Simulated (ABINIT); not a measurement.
# Li2HN (R3m): a self-consistent loop beyond G0W0, cycle by cycle

Aim: iterate the self-energy on Li2HN (R3m) and follow the gap from cycle to cycle.

Calculated with ABINIT 10.8.3; PBEsol and many-body steps on it, plane waves.

## Step 1: Set-up

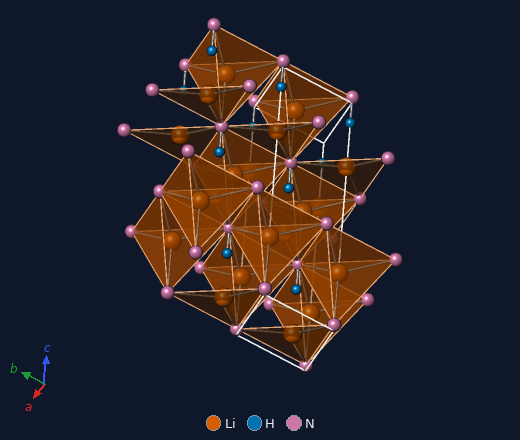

The starting structure, seen from a free direction (lithium orange, hydrogen blue, nitrogen pink). 1×2×1 cells are drawn. This picture shows the conventional cell, with its axes. Bonds to atoms that aren't drawn are left out. Some periodic images of atoms are drawn too.

Structure file:

```cif
data_structure
_symmetry_space_group_name_H-M 'R3m:H'
_symmetry_Int_Tables_number 160
_cell_length_a 3.6031
_cell_length_b 3.6031
_cell_length_c 9.0970
_cell_angle_alpha 90.000
_cell_angle_beta 90.000
_cell_angle_gamma 120.000
_cell_volume 102.28
loop_
_atom_site_label
_atom_site_type_symbol
_atom_site_symmetry_multiplicity
_atom_site_Wyckoff_symbol
_atom_site_fract_x
_atom_site_fract_y
_atom_site_fract_z
_atom_site_occupancy
Li1 Li 3 a 0.66667 0.33333 0.05112 1
Li2 Li 3 a 0.00000 0.00000 0.25275 1
H1 H 3 a 0.66667 0.33333 0.24482 1
N1 N 3 a 0.00000 0.00000 0.02497 1
```

The cell and positions are those that the Materials Project relaxed with its own functionals (PBE, PBE+U or r2SCAN), kept fixed.

## Step 2: Empty states on the mesh, 4×4×4 mesh, 41 bands

This step: ABINIT 10.8.3; DFT, PBEsol, plane waves, norm-conserving pseudopotentials.

The sums over transitions need many empty states on a uniform mesh; this step solves for them.

Contents of run.abi:

```
acell 3*1.0 Angstrom
rprim 
  1.801550854310 1.040125870694 3.032341226900
  -1.801550854310 1.040125870694 3.032341226900
  0.000000000000 -2.080251741389 3.032341226900
ntypat 3
znucl 3 1 7
natom 4
typat 1 1 2 3
xred 
  0.282210000000 0.282210000000 0.282210000000
  0.747246000000 0.747246000000 0.747246000000
  0.088517000000 0.088517000000 0.088517000000
  0.975026000000 0.975026000000 0.975026000000
pp_dirpath "pseudos"
pseudos "Li.upf, H.upf, N.upf"
ecut 36
ngkpt 4 4 4
nshiftk 1
shiftk 0 0 0
kptopt 1
chksymbreak 0
iscf -2
irdden 1
istwfk *1
nband 41
nbdbuf 4
tolwfr 1e-09
nstep 60
prtvol 0
indata_prefix "in"
outdata_prefix "out"
tmpdata_prefix "tmp"
```

Run with:

```console
$ OMP_NUM_THREADS=1 mpirun -n 4 abinit run.abi > log
```

Numbers of over 12 decimals in the logs are rounded to 6 here.

What it wrote:

```text
.Version 10.8.3 of ABINIT. v10.8.2 released Aug 2026.

 Symmetries : space group R3 m (#160); Bravais hR (rhombohedral)
[... echo of the input left out ...]
== DATASET  1 ==================================================================
-   mpi_nproc: 4, omp_nthreads: 1 (-1 if OMP is not activated)

--- !DatasetInfo
iteration_state: {dtset: 1, }
dimensions: {natom: 4, nkpt: 13, mband: 41, nsppol: 1, nspinor: 1, nspden: 1, mpw: 2393, }
cutoff_energies: {ecut:  36.0, pawecutdg:  -1.0, }
[...]
1.42527    1.44335    1.44335    1.48238    1.51737    1.59375    1.59375    1.71461
   1.74807    1.74807    1.75679    1.89976    1.95630    1.95630    1.97453    1.98807
   1.98818
 prteigrs : prtvol=0 or 1, do not print more k-points.

== END DATASET(S) ==============================================================
================================================================================

 -outvars: echo values of variables after computation  --------
            nband          41
             nkpt          13
          spgroup         160
 [... the other variables as echoed above ...]

 Calculation completed.
```

Elapsed: 7.3 s, on 4 MPI ranks of Arm Neoverse V2, shared host; peak memory 0.31 GiB; 29 s of CPU time.

Numbers from this step:

```yaml
gap: 2.408 eV
k_of_the_valence_top: 0, 0, 0
k_of_the_conduction_bottom: 0, 0, 0
least_direct_gap: 2.408 eV
k_points_computed: 13
lowest_point_of_the_top_converged_band_above_the_valence_top: 46.79 eV
```

On this mesh the gap is 2.408 eV.

The density comes from a self-consistent run that is not shown.

## Step 3: Screening, 4×4×4 mesh, 37 bands, screening to 106.1 eV

The RPA dielectric matrix is built and inverted for each q.

This step: RPA screening on PBEsol, plane waves, norm-conserving pseudopotentials.

Changes to run.abi since step 2:

```diff
@@ -22,10 +22,11 @@
 chksymbreak 0
-iscf -2
-irdden 1
 istwfk *1
-nband 41
-nbdbuf 4
-tolwfr 1e-09
-nstep 60
-prtvol 0
+occopt 1
+irdwfk 1
+optdriver 3
+nband 37
+ecuteps 3.9
+inclvkb 2
+awtr 1
+symchi 1
 indata_prefix "in"
```

What it wrote:

```text
.Version 10.8.3 of ABINIT. v10.8.2 released Aug 2026.

 Symmetries : space group R3 m (#160); Bravais hR (rhombohedral)
[... echo of the input left out ...]
== DATASET  1 ==================================================================
-   mpi_nproc: 4, omp_nthreads: 1 (-1 if OMP is not activated)

--- !DatasetInfo
iteration_state: {dtset: 1, }
dimensions: {natom: 4, nkpt: 13, mband: 37, nsppol: 1, nspinor: 1, nspden: 1, mpw: 2393, }
cutoff_energies: {ecut:  36.0, pawecutdg:  -1.0, }
electrons: {nelect:   1.20000000E+01, charge:   0.00000000E+00, occopt:   1.00000000E+00, tsmear:   1.00000000E-02, }

 SCREENING: Calculation of the susceptibility and dielectric matrices

 Based on a program developped by R.W. Godby, V. Olevano, G. Onida, and L. Reining.
 Incorporated in ABINIT by V. Olevano, G.-M. Rignanese, and M. Torrent.
.Using double precision arithmetic ; gwpc =  8

[... cell and pseudopotentials left out ...]
--------------------------------------------------------------------------------

 ==== K-mesh for the wavefunctions ====
 Number of points in the irreducible wedge :    13
[... list of points left out ...]
 Together with  6 symmetry operations and time-reversal symmetry
 yields    64 points in the full Brillouin Zone.

 ==== Q-mesh for the screening function ====
 Number of points in the irreducible wedge :    13
[... list of points left out ...]
 Together with  6 symmetry operations and time-reversal symmetry
 yields    64 points in the full Brillouin Zone.

 setmesh: FFT mesh size selected  =    25x   25x   25
          total number of points  =        15625

 vcoul_init : cutoff-mode = AUXILIARY_FUNCTION
 q-points for optical limit:   1
     1)      0.000010    0.000020    0.000030

- screening: taking advantage of time-reversal symmetry
- Maximum band index for partially occupied states nbvw = 6
- Remaining bands to be divided among processors   nbcw = 31
- Number of bands treated by each node ~7

 Number of electrons calculated from density =   12.0000; Expected =   12.0000
 average of density, n =  0.052158
 r_s =    1.6603
 omega_plasma =   22.0301 [eV]

 calculating chi0 at frequencies [eV] :
  1    0.000000E+00    0.000000E+00
  2    0.000000E+00    2.203013E+01

--------------------------------------------------------------------------------
  q-point number  1        q = ( 0.000000, 0.000000, 0.000000) [r.l.u.]
--------------------------------------------------------------------------------
[... chi0 elements left out ...]
 For q-point:  0.000010 0.000020 0.000030
  dielectric constant =   3.6299
  dielectric constant without local fields =   4.1359

  Average fulfillment of the sum rule on Im[epsilon] for q-point    1 :     51.52  [%]
[... wings left out ...]
  q-point number  2        q = ( 0.250000, 0.000000, 0.000000) [r.l.u.]
--------------------------------------------------------------------------------
[... chi0 elements left out ...]
  Average fulfillment of the sum rule on Im[epsilon] for q-point    2 :     68.87  [%]

 [... 11 further q-points ...]
```

Wall time 5.1 s (4 MPI ranks); peak memory 0.51 GiB.

This step gave:

```
ε∞ with local fields, on this mesh, along the program's q direction : 3.630
the same without local fields                                       : 4.136
plasma frequency                                                    : 22.03 eV
plane waves in the screening matrix                                 : 71
```

Local fields lower ε∞ by 12 %. On a Γ-centred mesh this coarse the value itself is usually too large, while a short band sum pulls it down.

## Step 4: G0W0

The self-energy is evaluated for the states that the input lists, and the levels follow from it, in one-shot runs by the linearised quasiparticle equation.

This step: G0W0 on PBEsol, plane waves, norm-conserving pseudopotentials.

Changes to run.abi since step 3:

```diff
@@ -25,8 +25,15 @@
 irdwfk 1
-optdriver 3
+optdriver 4
 nband 37
+gwcalctyp 0
+ecutsigx 36
+symsigma 1
+nkptgw 1
+kptgw 
+  0.0000000000 0.0000000000 0.0000000000
+bdgw 
+  5 8
 ecuteps 3.9
-inclvkb 2
-awtr 1
-symchi 1
+irdscr 1
+ppmodel 1
 indata_prefix "in"
```

What it wrote:

```text
.Version 10.8.3 of ABINIT. v10.8.2 released Aug 2026.

 Symmetries : space group R3 m (#160); Bravais hR (rhombohedral)
[... echo of the input left out ...]
== DATASET  1 ==================================================================
-   mpi_nproc: 4, omp_nthreads: 1 (-1 if OMP is not activated)

--- !DatasetInfo
iteration_state: {dtset: 1, }
dimensions: {natom: 4, nkpt: 13, mband: 37, nsppol: 1, nspinor: 1, nspden: 1, mpw: 2393, }
cutoff_energies: {ecut:  36.0, pawecutdg:  -1.0, }
electrons: {nelect:   1.20000000E+01, charge:   0.00000000E+00, occopt:   1.00000000E+00, tsmear:   1.00000000E-02, }

 SIGMA: Calculation of the GW corrections

 Based on a program developped by R.W. Godby, V. Olevano, G. Onida, and L. Reining.
 Incorporated in ABINIT by V. Olevano, G.-M. Rignanese, and M. Torrent.
.Using double precision arithmetic ; gwpc =  8

[... cell and pseudopotentials left out ...]
--------------------------------------------------------------------------------

 ==== K-mesh for the wavefunctions ====
 Number of points in the irreducible wedge :    13
[... list of points left out ...]
 Together with  6 symmetry operations and time-reversal symmetry
 yields    64 points in the full Brillouin Zone.

 ==== Q-mesh for screening function ====
 Number of points in the irreducible wedge :    13
[... list of points left out ...]
 Together with  6 symmetry operations and time-reversal symmetry
 yields    64 points in the full Brillouin Zone.

 vcoul_init : cutoff-mode = AUXILIARY_FUNCTION
 q-points for optical limit:   1
     1)      0.000010    0.000020    0.000030
 setmesh: FFT mesh size selected  =    40x   40x   40
          total number of points  =        64000

 Number of electrons calculated from density =   12.0000; Expected =   12.0000
 average of density, n =  0.052158
 r_s =    1.6603
 omega_plasma =   22.0301 [eV]

 === KS Band Gaps ===
  >>>> For spin  1
   Minimum direct gap =   2.4084 [eV], located at k-point      :   0.0000  0.0000  0.0000
   Fundamental gap    =   2.4084 [eV], Top of valence bands at :   0.0000  0.0000  0.0000
                                       Bottom of conduction at :   0.0000  0.0000  0.0000
 SIGMA fundamental parameters:
 PLASMON POLE MODEL  1
 number of plane-waves for SigmaX                 2373
 number of plane-waves for SigmaC and W             71
 number of plane-waves for wavefunctions          2373
 number of bands                                    37
 number of independent spin polarizations            1
 number of spinorial components                      1
 number of k-points in IBZ                          13
 number of q-points in IBZ                          13
 number of symmetry operations                       6
 number of k-points in BZ                           64
 number of q-points in BZ                           64
 number of frequencies for dSigma/dE                 9
 frequency step for dSigma/dE [eV]                0.25
 number of omega for Sigma on real axis              0
 max omega for Sigma on real axis  [eV]           0.00
 zcut for avoiding poles [eV]                     0.10

 EPSILON^-1 parameters (SCR file):
 dimension of the eps^-1 matrix on file             71
 dimension of the eps^-1 matrix used                71
 number of plane-waves for wavefunctions          2373
 number of bands                                    37
 number of q-points in IBZ                          13
 number of frequencies                               2
 number of real frequencies                          1
 number of imag frequencies                          1

 matrix elements of self-energy operator (all in [eV])

 Perturbative Calculation

--- !SelfEnergy_ee
iteration_state: {dtset: 1, }
kpoint     : [   0.000,    0.000,    0.000, ]
spin       : 1
KS_gap     :    2.408
QP_gap     :    3.914
Delta_QP_KS:    1.506
data: !SigmaeeData |
     Band     E0 <VxcDFT>   SigX SigC(E0)      Z dSigC/dE  Sig(E)    E-E0       E
        5   1.344 -15.942 -19.982   3.323   0.774  -0.293 -16.496  -0.555   0.790
        6   1.344 -15.942 -19.982   3.323   0.774  -0.293 -16.496  -0.555   0.790
        7   3.753 -10.253  -5.816  -3.276   0.820  -0.219  -9.301   0.952   4.704
        8   8.129  -9.332  -4.079  -3.698   0.824  -0.213  -8.050   1.281   9.410

== END DATASET(S) ==============================================================
================================================================================

 -outvars: echo values of variables after computation  --------
           etotal      0.0000000000E+00
            nband          37
             nkpt          13
          spgroup         160
 [... the other variables as echoed above ...]

 Calculation completed.
```

It took 2 s on 4 MPI ranks; peak memory 0.12 GiB; 7.6 s of CPU time.

This step gave:

- G0W0 gap on the points computed: 3.914 eV
- starting gap on the mesh: 2.408 eV
- k of the valence top: 0, 0, 0
- k of the conduction bottom: 0, 0, 0
- Z at the valence top: 0.774
- Z at the conduction bottom: 0.82
- least direct G0W0 gap on the computed points: 3.914 eV

The gap on the mesh goes from 2.41 eV to 3.91 eV, a correction of +1.51 eV.

## Step 5: evGW0, cycle 1

This step: evGW0 on PBEsol, plane waves, norm-conserving pseudopotentials.

Changes to run.abi since step 4:

```diff
@@ -27,10 +27,34 @@
 nband 37
-gwcalctyp 0
+gwcalctyp 10
 ecutsigx 36
 symsigma 1
-nkptgw 1
+nkptgw 13
 kptgw 
   0.0000000000 0.0000000000 0.0000000000
+  0.2500000000 0.0000000000 0.0000000000
+  0.5000000000 0.0000000000 0.0000000000
+  0.2500000000 0.2500000000 0.0000000000
+  0.5000000000 0.2500000000 0.0000000000
+  -0.2500000000 0.2500000000 0.0000000000
+  0.5000000000 0.5000000000 0.0000000000
+  0.2500000000 0.2500000000 0.2500000000
+  0.5000000000 0.2500000000 0.2500000000
+  -0.2500000000 0.2500000000 0.2500000000
+  0.5000000000 0.5000000000 0.2500000000
+  -0.2500000000 0.5000000000 0.2500000000
+  0.5000000000 0.5000000000 0.5000000000
 bdgw 
-  5 8
+  1 10
+  1 10
+  1 10
+  1 10
+  1 10
+  1 10
+  1 10
+  1 10
+  1 10
+  1 10
+  1 10
+  1 10
+  1 10
 ecuteps 3.9
```

What it wrote:

```text
.Version 10.8.3 of ABINIT. v10.8.2 released Aug 2026.

 Symmetries : space group R3 m (#160); Bravais hR (rhombohedral)
[... echo of the input left out ...]
== DATASET  1 ==================================================================
-   mpi_nproc: 4, omp_nthreads: 1 (-1 if OMP is not activated)

--- !DatasetInfo
iteration_state: {dtset: 1, }
dimensions: {natom: 4, nkpt: 13, mband: 37, nsppol: 1, nspinor: 1, nspden: 1, mpw: 2393, }
cutoff_energies: {ecut:  36.0, pawecutdg:  -1.0, }
electrons: {nelect:   1.20000000E+01, charge:   0.00000000E+00, occopt:   1.00000000E+00, tsmear:   1.00000000E-02, }

 SIGMA: Calculation of the GW corrections

 Based on a program developped by R.W. Godby, V. Olevano, G. Onida, and L. Reining.
 Incorporated in ABINIT by V. Olevano, G.-M. Rignanese, and M. Torrent.
.Using double precision arithmetic ; gwpc =  8

[... cell and pseudopotentials left out ...]
--------------------------------------------------------------------------------

 ==== K-mesh for the wavefunctions ====
 Number of points in the irreducible wedge :    13
[... list of points left out ...]
 Together with  6 symmetry operations and time-reversal symmetry
 yields    64 points in the full Brillouin Zone.

 ==== Q-mesh for screening function ====
 Number of points in the irreducible wedge :    13
[... list of points left out ...]
 Together with  6 symmetry operations and time-reversal symmetry
 yields    64 points in the full Brillouin Zone.

 vcoul_init : cutoff-mode = AUXILIARY_FUNCTION
 q-points for optical limit:   1
     1)      0.000010    0.000020    0.000030
 setmesh: FFT mesh size selected  =    40x   40x   40
          total number of points  =        64000

 Number of electrons calculated from density =   12.0000; Expected =   12.0000
[...]
QP_gap     :    7.999
Delta_QP_KS:    1.986
data: !SigmaeeData |
     Band     E_DFT   <VxcDFT>   E(N-1)  <Hhartree>   SigX  SigC[E(N-1)]    Z     dSigC/dE  Sig[E(N)]  DeltaE  E(N)_pert E(N)_diago
[...]
--- !SelfEnergy_ee
iteration_state: {dtset: 1, }
kpoint     : [   0.500,    0.500,    0.500, ]
spin       : 1
KS_gap     :    6.051
QP_gap     :    8.018
Delta_QP_KS:    1.967
data: !SigmaeeData |
     Band     E_DFT   <VxcDFT>   E(N-1)  <Hhartree>   SigX  SigC[E(N-1)]    Z     dSigC/dE  Sig[E(N)]  DeltaE  E(N)_pert E(N)_diago
[...]
9     9.825    -8.215     9.825    18.040    -3.096    -3.773     0.827    -0.210    -7.102     1.113    10.938    11.171
       10     9.825    -8.215     9.825    18.040    -3.096    -3.773     0.827    -0.210    -7.102     1.113    10.938    11.171

 New Fermi energy :        1.018028E-01 Ha ,    2.770194E+00 eV
 New Exchange energy :    -5.957882E+00 Ha ,   -1.621222E+02 eV

 === QP Band Gaps ===
  >>>> For spin  1
   Minimum direct gap =   4.2856 [eV], located at k-point      :   0.0000  0.0000  0.0000
   Fundamental gap    =   4.2856 [eV], Top of valence bands at :   0.0000  0.0000  0.0000
                                       Bottom of conduction at :   0.0000  0.0000  0.0000

 writing QP data on file : out_QPS

 Convergence of QP corrections
 >>>>> For spin  1 <<<<<
.  kptgw no:  1; Maximum DeltaE = (  -7.700   0.002) for band index:  1
.  kptgw no:  2; Maximum DeltaE = (  -7.663   0.002) for band index:  1
.  kptgw no:  3; Maximum DeltaE = (  -7.657   0.000) for band index:  1
[...]
.  kptgw no: 12; Maximum DeltaE = (  -7.651  -0.001) for band index:  1
.  kptgw no: 13; Maximum DeltaE = (  -7.681   0.002) for band index:  2

== END DATASET(S) ==============================================================
================================================================================

 -outvars: echo values of variables after computation  --------
           etotal      0.0000000000E+00
            nband          37
             nkpt          13
          spgroup         160
 [... the other variables as echoed above ...]

 Calculation completed.
```

It took 18 s on 4 MPI ranks; peak memory 0.95 GiB; 72 s of CPU time.

Numbers from this step:

| Item | Value |
| --- | --- |
| quasiparticle gap on the mesh | 4.286 eV |
| gap of the density functional on the mesh | 2.408 eV |
| k of the valence top | 0, 0, 0 |
| k of the conduction bottom | 0, 0, 0 |
| Z at the valence top | 0.774 |
| Z at the conduction bottom | 0.82 |
| least direct quasiparticle gap on the computed points | 4.286 eV |

Against G0W0 in ABINIT (4×4×4 mesh, 37 bands, screening to 106.1 eV, Godby-Needs plasmon pole), the gap moves by +0.372 eV. This first cycle still uses the starting levels; it takes the full correction, at all points of the mesh, and its linearised value is 3.914 eV.

## Step 6: evGW0, cycle 2

The corrected levels of the last cycle go back in.

Changes to run.abi since step 5:

```diff
@@ -62,2 +62,3 @@
 ppmodel 1
+irdqps 1
 indata_prefix "in"
```

What it wrote:

```text
.Version 10.8.3 of ABINIT. v10.8.2 released Aug 2026.

 Symmetries : space group R3 m (#160); Bravais hR (rhombohedral)
[... echo of the input left out ...]
== DATASET  1 ==================================================================
-   mpi_nproc: 4, omp_nthreads: 1 (-1 if OMP is not activated)

--- !DatasetInfo
iteration_state: {dtset: 1, }
dimensions: {natom: 4, nkpt: 13, mband: 37, nsppol: 1, nspinor: 1, nspden: 1, mpw: 2393, }
cutoff_energies: {ecut:  36.0, pawecutdg:  -1.0, }
[...]
.  kptgw no:  3; Maximum DeltaE = (   0.175  -0.004) for band index:  3
[...]
.  kptgw no: 12; Maximum DeltaE = (  -0.151  -0.000) for band index: 10
.  kptgw no: 13; Maximum DeltaE = (  -0.116  -0.000) for band index:  7

== END DATASET(S) ==============================================================
================================================================================

 -outvars: echo values of variables after computation  --------
           etotal      0.0000000000E+00
            nband          37
             nkpt          13
          spgroup         160
 [... the other variables as echoed above ...]

 Calculation completed.
```

It took 18 s on 4 MPI ranks; peak memory 0.95 GiB.

This step gave:

| Item | Value |
| --- | --- |
| quasiparticle gap on the mesh | 4.207 eV |
| gap of the density functional on the mesh | 2.408 eV |
| k of the valence top | 0, 0, 0 |
| k of the conduction bottom | 0, 0, 0 |
| least direct quasiparticle gap on the computed points | 4.207 eV |

Against the cycle before, the gap moves by −0.079 eV.

(Part 1 of 3 ends here.)

[Paths, hosts, dates, memory and timing lines, banners, echoed tables and standing remarks are left out of the program output.]

[Logs are printed without paths, hosts, clocks, repeated set-up lines and the standing remarks that a program may print on its own settings, such as how far it seeks lower states.]

[Runs of the session that timed out or met a known fault of the program may be left out.]

[Hosts, paths, dates, database ids (printed as entryN), source tags and the programs' standing remarks are cut or masked in the printed files.]

[G0W0 gaps are taken among the corrected bands and points alone; a level outside them can change the order at an edge.]

[Where the unnamed code stands beside ABINIT at settings called matched, ABINIT's density can come from a denser mesh and the files from another edition; pairs whose starting gaps differed by over 0.03 eV were left out, so agreement reads better than it is.]
